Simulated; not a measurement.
# HfS₂: which phonons feel the volume

HfS₂ (space group P3̄m1, No. 164), a = 3.557 Å and c = 5.680 Å. Phonons computed with LDA by density-functional perturbation theory on 3 × 3 × 2 wavevectors (a plane-wave cutoff of 420 eV and 9 × 9 × 6 k-points).

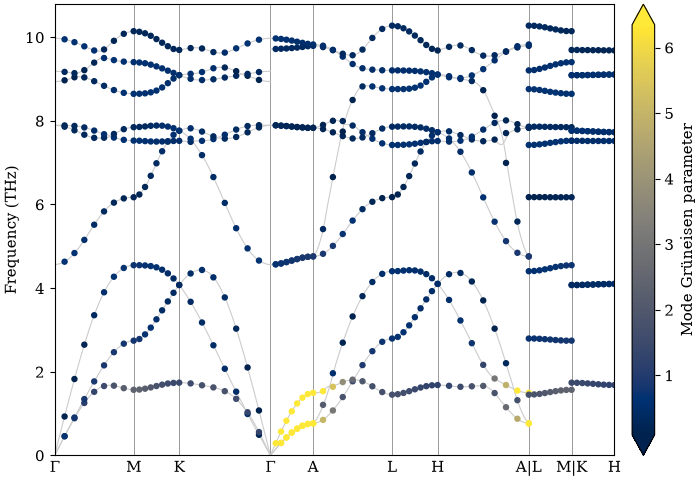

The Grüneisen parameter of a mode, −d ln ω / d ln V, tells how its frequency responds to a change of volume; here it comes from phonons at 98.5 and 101.5 % of the volume. Apart from Γ itself it runs on this path from −0.11 (between A and H, about 25 % of the way from A, 6.99 THz) to 7.75 (between A and Γ, about 12 % of the way from A, 1.47 THz).

Measured cost: 24 s on 1 × NVIDIA GB200 (shared by up to 2 runs) with 18 threads of Arm Neoverse V2, shared host (DFPT phonons, LDA, HfS2, 3 atoms, k-mesh 9×9×6, cutoff 420 eV, q-mesh 3×3×2).
